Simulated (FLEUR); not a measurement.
## Magnetic state of NdSbTe from several starts

Aim: find out whether NdSbTe carries moments, and which collinear order costs least.

Method: PBE with U = 6 eV on Nd f; all-electron FLAPW, Dirac cores, scalar-relativistic bands, in FLEUR MaX-R8.1.

## 1. The structure

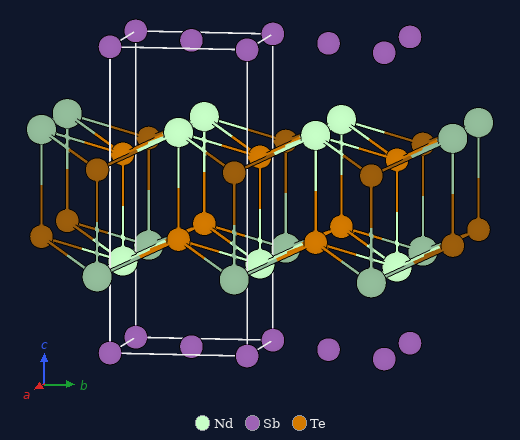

Start, viewed slightly off an axis; neodymium light green, antimony purple, tellurium orange. 1×2×1 cells are drawn. Some periodic images of atoms are drawn too.

As a file:

```cif
data_structure
_symmetry_space_group_name_H-M 'P 1'
_symmetry_Int_Tables_number 1
_cell_length_a 4.3426
_cell_length_b 4.3426
_cell_length_c 9.5988
_cell_angle_alpha 90.000
_cell_angle_beta 90.000
_cell_angle_gamma 90.000
_cell_volume 181.01
loop_
_atom_site_label
_atom_site_type_symbol
_atom_site_fract_x
_atom_site_fract_y
_atom_site_fract_z
_atom_site_occupancy
Nd1 Nd 0.00000 0.50000 0.72528 1
Nd2 Nd 0.50000 0.00000 0.27472 1
Sb3 Sb 0.00000 0.00000 0.00000 1
Sb4 Sb 0.50000 0.50000 0.00000 1
Te5 Te 0.00000 0.50000 0.37531 1
Te6 Te 0.50000 0.00000 0.62469 1
```

The cell comes from a database of computed structures and need not be the stable phase.

## 2. Run 1 (ferro ++)

The parallel start comes first: it shows whether parallel moments hold. The U counters the self-interaction that shrinks the moments of a localised shell.

The file n_mmp_mat seeds the f occupations with whole cubic orbitals by Hund's first rule, so that the U acts from the first pass. inpgen writes inp.xml from crystal.txt; cutoffs, mixing, functional, smearing and local orbitals are then set in the file. The k list default-1 (kpts.xml, not shown) is a Γ-centred 6×6×4 mesh; where the ranks do not divide the number of points, some are split in two of half the weight.

inp.xml

```
<?xml version="1.0" encoding="UTF-8" standalone="no"?>
<fleurInput fleurInputVersion="0.39">
   <comment>
      NdSbTe
   </comment>
   <calculationSetup>
      <cutoffs Kmax="3.6" Gmax="10.8" GmaxXC="10.8" numbands="0"/>
      <scfLoop itmax="120" minDistance="0.0001" maxIterBroyd="15" imix="Anderson" alpha="0.05" precondParam="0.0" spinf="2.0" sdNocoIR="T"/>
      <coreElectrons ctail="T" frcor="F" kcrel="0" coretail_lmax="0"/>
      <xcFunctional name="pbe" relativisticCorrections="F"/>
      <magnetism jspins="2"/>
      <soc l_soc="F" theta="0.0" phi="0.0" spav="F"/>
      <expertModes spex="0" secvar="F"/>
      <geometryOptimization l_f="F" forcealpha="1.0" forcemix="BFGS" epsdisp="0.00001" epsforce="0.00001"/>
      <ldaU l_linMix="F" mixParam="0.05" spinf="1.0"/>
   </calculationSetup>
   <cell>
      <bzIntegration valenceElectrons="90.0" mode="hist" fermiSmearingEnergy="0.00183747">
         <kPointListSelection listName="default-1"/>
         <xi:include xmlns:xi="http://www.w3.org/2001/XInclude" href="kpts.xml"> </xi:include>
      </bzIntegration>
      <xi:include xmlns:xi="http://www.w3.org/2001/XInclude" href="sym.xml"> </xi:include>
      <bulkLattice scale="1.0">
         <bravaisMatrix>
            <row-1>    8.2062505725266153     0.0000000000000000     0.0000000000000000</row-1>
            <row-2>    0.0000000000000000     8.2062505725266153     0.0000000000000000</row-2>
            <row-3>    0.0000000000000000     0.0000000000000000    18.1390392898619908</row-3>
         </bravaisMatrix>
      </bulkLattice>
   </cell>
   <atomSpecies>
      <species name="Neodymium 3.000" element="Nd" atomicNumber="60">
         <mtSphere radius="2.8" gridPoints="925" logIncrement="0.014"/>
         <atomicCutoffs lmax="10" lnonsphr="8"/>
         <electronConfig flipSpins="F">
            <coreConfig>(1s1/2) (2s1/2) (2p1/2) (2p3/2) (3s1/2) (3p1/2) (3p3/2) (4s1/2) (3d3/2) (3d5/2) (4p1/2) (4p3/2) (4d3/2) (4d5/2)</coreConfig>
            <valenceConfig>(5s1/2) (5p1/2) (5p3/2) (6s1/2) (4f5/2) (4f7/2)</valenceConfig>
            <stateOccupation state="(4f5/2)" spinUp="1.2142857142857" spinDown="0.5"/>
            <stateOccupation state="(4f7/2)" spinUp="2.2857142857143" spinDown="0.0"/>
         </electronConfig>
         <energyParameters s="6" p="6" d="5" f="4"/>
         <ldaU l="3" U="6.0" J="0.0" l_amf="F"/>
         <lo type="SCLO" l="0" n="5" eDeriv="0"/>
         <lo type="SCLO" l="1" n="5" eDeriv="0"/>
      </species>
      <species name="Antimony (Sb)" element="Sb" atomicNumber="51">
         <mtSphere radius="2.8" gridPoints="925" logIncrement="0.014"/>
         <atomicCutoffs lmax="10" lnonsphr="8"/>
         <electronConfig flipSpins="F">
            <coreConfig>(1s1/2) (2s1/2) (2p1/2) (2p3/2) (3s1/2) (3p1/2) (3p3/2) (4s1/2) (3d3/2) (3d5/2) (4p1/2) (4p3/2)</coreConfig>
            <valenceConfig>(5s1/2) (4d3/2) (4d5/2) (5p1/2) (5p3/2)</valenceConfig>
            <stateOccupation state="(5p1/2)" spinUp="0.500000" spinDown="0.500000"/>
            <stateOccupation state="(5p3/2)" spinUp="1.000000" spinDown="1.000000"/>
         </electronConfig>
         <energyParameters s="5" p="5" d="5" f="4"/>
         <lo type="SCLO" l="2" n="4" eDeriv="0"/>
      </species>
      <species name="Tellurium (Te)" element="Te" atomicNumber="52">
         <mtSphere radius="2.8" gridPoints="925" logIncrement="0.014"/>
         <atomicCutoffs lmax="10" lnonsphr="8"/>
         <electronConfig flipSpins="F">
            <coreConfig>(1s1/2) (2s1/2) (2p1/2) (2p3/2) (3s1/2) (3p1/2) (3p3/2) (4s1/2) (3d3/2) (3d5/2) (4p1/2) (4p3/2)</coreConfig>
            <valenceConfig>(5s1/2) (4d3/2) (4d5/2) (5p1/2) (5p3/2)</valenceConfig>
            <stateOccupation state="(5p1/2)" spinUp="0.666667" spinDown="0.666667"/>
            <stateOccupation state="(5p3/2)" spinUp="1.333333" spinDown="1.333333"/>
         </electronConfig>
         <energyParameters s="5" p="5" d="5" f="4"/>
         <lo type="SCLO" l="2" n="4" eDeriv="0"/>
      </species>
   </atomSpecies>
   <atomGroups>
      <atomGroup species="Neodymium 3.000">
         <relPos label="                   1">-1.000/4.000 1.000/4.000 -.2747212500</relPos>
         <relPos label="                   2">1.000/4.000 -1.000/4.000 .2747212500</relPos>
         <force calculate="T" relaxXYZ="TTT"/>
      </atomGroup>
      <atomGroup species="Antimony (Sb)">
         <relPos label="                   3">-1.000/4.000 -1.000/4.000 .0000000000</relPos>
         <relPos label="                   4">1.000/4.000 1.000/4.000 .0000000000</relPos>
         <force calculate="T" relaxXYZ="TTT"/>
      </atomGroup>
      <atomGroup species="Tellurium (Te)">
         <relPos label="                   5">-1.000/4.000 1.000/4.000 .3753102700</relPos>
         <relPos label="                   6">1.000/4.000 -1.000/4.000 -.3753102700</relPos>
         <force calculate="T" relaxXYZ="TTT"/>
      </atomGroup>
   </atomGroups>
   <output dos="F" band="F" slice="F">
      <bandDOS minEnergy="-.5*Htr" maxEnergy="0.5*Htr" sigma="0.015" storeEVData="T"/>
      <plotting iplot="0" polar="F">
         <plot TwoD="T" vec1="  1.0  0.0  0.0" vec2="  0.0  1.0  0.0" vec3="  0.0  0.0  1.0" zero="  0.0  0.0  0.0" file="plot"/>
      </plotting>
      <moessbauerParams electricFieldGradient="F" isomerShift="F" coreHyperfine="F" valenceHyperfine="F"/>
   </output>
</fleurInput>
```

crystal.txt

```
NdSbTe
&input film=F cartesian=F /
4.34256079000  0.00000000000  0.00000000000
0.00000000000  4.34256079000  0.00000000000
0.00000000000  0.00000000000  9.59876622000
1.8897261246
1.0 1.0 1.0

6
60 0.00000000000  0.50000000000  0.72527875000 : 3.000
60 0.50000000000  0.00000000000  0.27472125000 : 3.000
51 0.00000000000  0.00000000000  0.00000000000
51 0.50000000000  0.50000000000  0.00000000000
52 0.00000000000  0.50000000000  0.37531027000
52 0.50000000000  0.00000000000  0.62468973000

&kpt div1=6 div2=6 div3=4 gamma=T /
```

Started as:

```sh
> OMP_NUM_THREADS=1 inpgen -f crystal.txt > inpgen.log  # inp.xml is then edited as shown
> OMP_NUM_THREADS=1 mpirun -n 4 fleur_MPI > fleur.log
```

The program printed:

```text
Welcome to FLEUR        (www.flapw.de)
      MaX-Release 8.1          (www.max-centre.eu)

 ========== k-point set info ==========
 Selected k-point list: default-1
 k-point list type: mesh
 0 x 0 x 0
 Number of k points: 32

 ------------Calculation Setup---------------------------
 Number of MPI-tasks      :            4
 Number of PE/node        :            4
 Number of OMP-threads    :            1
 k-points in parallel     :            4
 pe's per k-point         :            1
 No of k-point loops      :            8
 Eigenvalue solver        :       lapack
 Number of basis functions:         1037
 Approximate size of matrices (H+S) per k-point:         0.016 GB
 --------------------------------------------------------
 Iteration:     1   Distance:      25.44990980 me/bohr^3
 Iteration:     2   Distance:      23.39607463 me/bohr^3
 Iteration:     3   Distance:      21.76324374 me/bohr^3
 Iteration:     4   Distance:      64.39299595 me/bohr^3
 Iteration:     5   Distance:      63.07721818 me/bohr^3
 Iteration:     6   Distance:      63.10637580 me/bohr^3
 Iteration:     7   Distance:      11.88051531 me/bohr^3
 Iteration:     8   Distance:      12.35778094 me/bohr^3
 Iteration:     9   Distance:       8.69936153 me/bohr^3
 Iteration:    10   Distance:       6.69298488 me/bohr^3
[... 13 iterations left out ...]
 Iteration:    24   Distance:       0.00996175 me/bohr^3
 Iteration:    25   Distance:       0.00504615 me/bohr^3
 Iteration:    26   Distance:       0.00259269 me/bohr^3
 Iteration:    27   Distance:       0.00292803 me/bohr^3
 Iteration:    28   Distance:       0.00217322 me/bohr^3
 Iteration:    29   Distance:       0.00037134 me/bohr^3
 Iteration:    30   Distance:       0.00035327 me/bohr^3
 Iteration:    31   Distance:       0.00024551 me/bohr^3
 Iteration:    32   Distance:       0.00015344 me/bohr^3
 Iteration:    33   Distance:       0.00006473 me/bohr^3

 ********************************************************************
 Run finished successfully
 Stop message:
   all done
 ********************************************************************

--- out.xml (last complete iteration) ---
<iteration numberForCurrentRun="   33" overallNumber="   33">
         [... left out ...]
         <bandgap value="0.0400443802" units="eV"/>
         <sumValenceSingleParticleEnergies value="-40.5055810216" units="Htr"/>
         <FermiEnergy value="0.2933916165" units="Htr"/>
         <valenceDensity>
            <mtCharges spin="1">
               <mtCharge atomType="1" total="7.3740448" s="1.0414079" p="2.9180348" d="0.4090197" f="3.0035439"/>
               <mtCharge atomType="2" total="6.7697579" s="0.7595495" p="0.9630584" d="5.0346312" f="0.0104141"/>
               <mtCharge atomType="3" total="7.2982247" s="0.8139312" p="1.4596009" d="5.0174197" f="0.0057433"/>
            </mtCharges>
            <mtCharges spin="2">
               <mtCharge atomType="1" total="4.3393201" s="1.0371521" p="2.9046916" d="0.3558132" f="0.0396061"/>
               <mtCharge atomType="2" total="6.7920202" s="0.7609841" p="0.9841930" d="5.0343759" f="0.0103866"/>
               <mtCharge atomType="3" total="7.3367664" s="0.8159635" p="1.4985423" d="5.0158003" f="0.0051671"/>
            </mtCharges>
            <spinDependentCharge spin="1" total="48.0035934" interstitial="5.1195385" mtSpheres="42.8840549"/>
            <spinDependentCharge spin="2" total="41.9964066" interstitial="5.0601930" mtSpheres="36.9362136"/>
            <totalCharge value="90.0000000000"/>
         </valenceDensity>
         [... left out ...]
         <allElectronCharges>
            <spinDependentCharge spin="1" total="166.0035934" interstitial="5.1199936" mtSpheres="160.8835998"/>
            <spinDependentCharge spin="2" total="159.9964065" interstitial="5.0606532" mtSpheres="154.9357533"/>
            <totalCharge value="325.9999999362"/>
         </allElectronCharges>
         <magneticMomentsInMTSpheres units="muBohr">
            <globalMagMoment atomType="1" vec="0.00000   0.00000   3.03473"/>
            <localMagMoment atomType="1" vec="0.00000   0.00000   3.03473"/>
            <globalMagMoment atomType="2" vec="0.00000   0.00000  -0.02226"/>
            <localMagMoment atomType="2" vec="0.00000   0.00000  -0.02226"/>
            <globalMagMoment atomType="3" vec="0.00000   0.00000  -0.03854"/>
            <localMagMoment atomType="3" vec="0.00000   0.00000  -0.03854"/>
         </magneticMomentsInMTSpheres>
         <moessbauerParams unitsHFF="kG" unitsIS="e/bohr^3" unitsEFG="Htr/bohr^2">
         </moessbauerParams>
         <totalEnergy value="   -45821.4418317953" units="Htr">
            <sumOfEigenvalues value="   -27977.4899848205">
               <coreElectrons value="-27936.9844037989"/>
               <valenceElectrons value="-40.5055810216"/>
            </sumOfEigenvalues>
            <densityCoulombPotentialIntegral value="-75319.8632342424"/>
            <densityEffectivePotentialIntegral value="-76808.7554586419"/>
            <chargeDenXCDenIntegral value="-1140.2888025547"/>
            <FockExchangeEnergyValence value="0.0000000000"/>
            <FockExchangeEnergyCore value="0.0000000000"/>
            <atomTypeDependentContributions atomType="1">
               <electronNucleiInteractionDifferentMTs value="23485.5847942099"/>
               <MadelungTerm value="-62.3971413608"/>
            </atomTypeDependentContributions>
            <atomTypeDependentContributions atomType="2">
               <electronNucleiInteractionDifferentMTs value="15726.4595670914"/>
               <MadelungTerm value="-41.2819746630"/>
            </atomTypeDependentContributions>
            <atomTypeDependentContributions atomType="3">
               <electronNucleiInteractionDifferentMTs value="16495.0027621723"/>
               <MadelungTerm value="-42.4098753465"/>
            </atomTypeDependentContributions>
            <dftUCorrection value="-0.6492289030"/>
            <tkbTimesEntropy value="0.0002721510"/>
            <freeEnergy value="-45821.4421039463"/>
            <extrapolationTo0K value="-45821.4419678708"/>
         </totalEnergy>
         <ldaUDensityMatrix>
            <densityMatrixFor spin="1" atomType="1" uIndex="1" l="3" U="6.00000000" J="0.00000000">
               (+0.37412,+0.00000) (+0.00000,+0.00000) (+0.00000,+0.00000) (+0.00000,+0.00000) (-0.47677,+0.00000) (+0.00000,+0.00000) (+0.00000,+0.00000)
               (+0.00000,+0.00000) (+0.49845,+0.00000) (+0.00000,+0.00000) (+0.00000,+0.00000) (+0.00000,+0.00000) (+0.49126,+0.00000) (+0.00000,+0.00000)
               (+0.00000,+0.00000) (+0.00000,+0.00000) (+0.62258,+0.00000) (+0.00000,+0.00000) (+0.00000,+0.00000) (+0.00000,+0.00000) (-0.47677,+0.00000)
               (+0.00000,+0.00000) (+0.00000,+0.00000) (+0.00000,+0.00000) (+0.01323,+0.00000) (+0.00000,+0.00000) (+0.00000,+0.00000) (+0.00000,+0.00000)
               (-0.47677,+0.00000) (+0.00000,+0.00000) (+0.00000,+0.00000) (+0.00000,+0.00000) (+0.62258,+0.00000) (+0.00000,+0.00000) (+0.00000,+0.00000)
               (+0.00000,+0.00000) (+0.49126,+0.00000) (+0.00000,+0.00000) (+0.00000,+0.00000) (+0.00000,+0.00000) (+0.49845,+0.00000) (+0.00000,+0.00000)
               (+0.00000,+0.00000) (+0.00000,+0.00000) (-0.47677,+0.00000) (+0.00000,+0.00000) (+0.00000,+0.00000) (+0.00000,+0.00000) (+0.37412,+0.00000)
            </densityMatrixFor>
            <densityMatrixFor spin="2" atomType="1" uIndex="1" l="3" U="6.00000000" J="0.00000000">
               (+0.00592,+0.00000) (+0.00000,+0.00000) (+0.00000,+0.00000) (+0.00000,+0.00000) (-0.00238,+0.00000) (+0.00000,+0.00000) (+0.00000,+0.00000)
               (+0.00000,+0.00000) (+0.00493,+0.00000) (+0.00000,+0.00000) (+0.00000,+0.00000) (+0.00000,+0.00000) (-0.00062,+0.00000) (+0.00000,+0.00000)
               (+0.00000,+0.00000) (+0.00000,+0.00000) (+0.00542,+0.00000) (+0.00000,+0.00000) (+0.00000,+0.00000) (+0.00000,+0.00000) (-0.00238,+0.00000)
               (+0.00000,+0.00000) (+0.00000,+0.00000) (+0.00000,+0.00000) (+0.00707,+0.00000) (+0.00000,+0.00000) (+0.00000,+0.00000) (+0.00000,+0.00000)
               (-0.00238,+0.00000) (+0.00000,+0.00000) (+0.00000,+0.00000) (+0.00000,+0.00000) (+0.00542,+0.00000) (+0.00000,+0.00000) (+0.00000,+0.00000)
               (+0.00000,+0.00000) (-0.00062,+0.00000) (+0.00000,+0.00000) (+0.00000,+0.00000) (+0.00000,+0.00000) (+0.00493,+0.00000) (+0.00000,+0.00000)
               (+0.00000,+0.00000) (+0.00000,+0.00000) (-0.00238,+0.00000) (+0.00000,+0.00000) (+0.00000,+0.00000) (+0.00000,+0.00000) (+0.00592,+0.00000)
            </densityMatrixFor>
         </ldaUDensityMatrix>
         <ldaUDensityMatrixConvergence>
            <distance spin="1" distance="0.000004"/>
            <distance spin="2" distance="0.000000"/>
         </ldaUDensityMatrixConvergence>
         <densityConvergence units="me/bohr^3">
            <chargeDensity spin="1" distance="0.0000516320"/>
            <chargeDensity spin="2" distance="0.0000309649"/>
            <overallChargeDensity distance="0.0000647296"/>
            <spinDensity distance="0.0000553123"/>
         </densityConvergence>
      </iteration>
```

Wall time 5.2 min (4 MPI ranks of Arm Neoverse V1, shared host); peak memory 0.53 GiB; 21 min of CPU time.

Spin moment in the muffin-tin sphere by atom:

```csv
atom,spin moment in the muffin-tin sphere (μB)
Nd1,3.03
Nd2,3.03
Sb3,-0.02
Sb4,-0.02
Te5,-0.04
Te6,-0.04
```

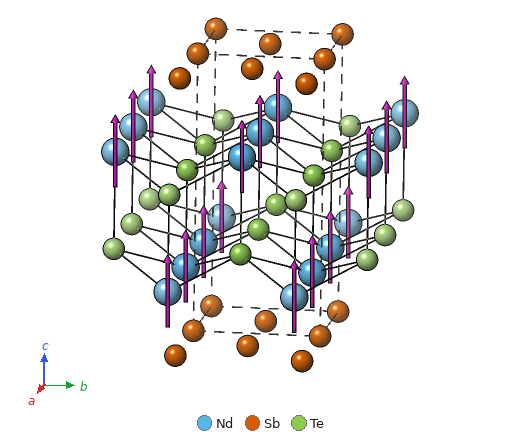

Spin moment in the muffin-tin sphere as arrows, the longest 3.03 μB. Up and down stand for the sign. Arrows give size and sign along the axis of quantisation, drawn up and down the page. 2×1×1 cells are drawn. Some periodic images of atoms are drawn too.

Numbers from this step:

| Quantity | Value |
| --- | --- |
| free energy | -1246864.9594 eV |
| program's band gap on this mesh (in a metal only a level spacing) | 0.04004 eV |
| magnetization | 6.007 μB |
| final state | ferromagnetic |

After 33 cycles the largest moment stands at 3.03 μB.

[end of part 1 of 3]

[Logs and program files are shortened in this print: banners, set-up blocks, solver, clock and traceback lines can be left out without a mark of their own.]

[Logs are printed without paths, hosts, clocks, repeated set-up lines and the standing remarks that a program may print on its own settings, such as how far it seeks lower states.]

[Hosts, paths, dates, database ids (printed as entryN), source tags and the programs' standing remarks are cut or masked in the printed files.]

[Where a cell is said to come from a database of computed structures, the database is the Materials Project.]
